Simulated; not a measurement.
# Single-point calculation, with input and output: CHN

- system: CHN
- method: RKS revPBE-D4/def2-TZVPPD

The geometry comes from this level: PBE0-D4/def2-TZVP.

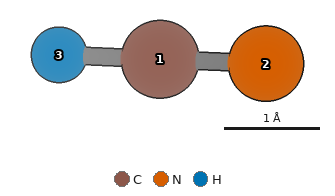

Figure 1. The input geometry (ball-and-stick view, seen at a tilt; atoms are numbered from 1 in the order of the input). Bond lengths as drawn: C–H 1.10 Å and C–N 1.15 Å.

## Input file
```yaml
crystal:
  periodic: [false, false, false]
  atoms:
    - {symbol: C, position_ang: [0.242232, -0.220372, 2.444016]}
    - {symbol: N, position_ang: [0.689221, -0.302432, 3.497661]}
    - {symbol: H, position_ang: [-0.181483, -0.141957, 1.437033]}
basis:
  gaussian: {orbitals: "def2-TZVPPD.json"}
hamiltonian: {xc: {name: revPBE}, dispersion: d4}
```

Launch command:
```bash
dft run in.yaml --threads 4 --pin off --events-out ev --progress --plain --max-ram 9574MiB
```

## The program's output
```
Functional definition: revPBE
  name "revPBE"
  cite "Zhang & Yang, Phys. Rev. Lett. 80, 890 (1998) doi:10.1103/PhysRevLett.80.890"
  cite "Perdew, Burke & Ernzerhof, Phys. Rev. Lett. 77, 3865 (1996) doi:10.1103/PhysRevLett.77.3865"
  parameter kappa = 1.245
  parameter beta = 0.06672455060314922
  exchange = pbe_x(kappa = kappa, mu = beta*pi^2/3)
  correlation = pbe_c(beta = beta)
412 factors; their error is unknown
mean field evaluation 1: about -2537.9928 eV, gradient 4.7e1 eV
mean field evaluation 2: about -2520.7581 eV, gradient 9.3e1 eV
mean field evaluation 4: about -2542.5782 eV, gradient 4.1e0 eV
mean field evaluation 8: about -2542.6126 eV, gradient 4.2e-2 eV
mean field -2542.61262851 eV, -93.4392906531 hartree, gradient 4.9e-5 eV, S^2 0.000000; 0 other end points of the search recorded, 0 dependent functions left out
reference -2542.61266333 eV, -93.4392919325 hartree; 7, 7 occupied and 84, 84 virtual orbitals, 412 factors
Total energy: -2542.68711912 eV, -93.4420281326 hartree
```

## Summary

- outcome: converged
- total energy: −2542.6871 eV
- mean-field energy: −2542.6127 eV
- dispersion energy: −0.0745 eV
- SCF solution under orbital rotations: stable
- hardware: 4 threads of Arm Neoverse V2, 23 GiB of memory available, shared host
- peak memory: 0.49 GiB

Timing: the revPBE-D4/def2-TZVPPD run behind this (3 atoms in its input) needed 0.2 s on 4 threads of Arm Neoverse V2. The machine was shared, so the time is rough. The program was a development build.
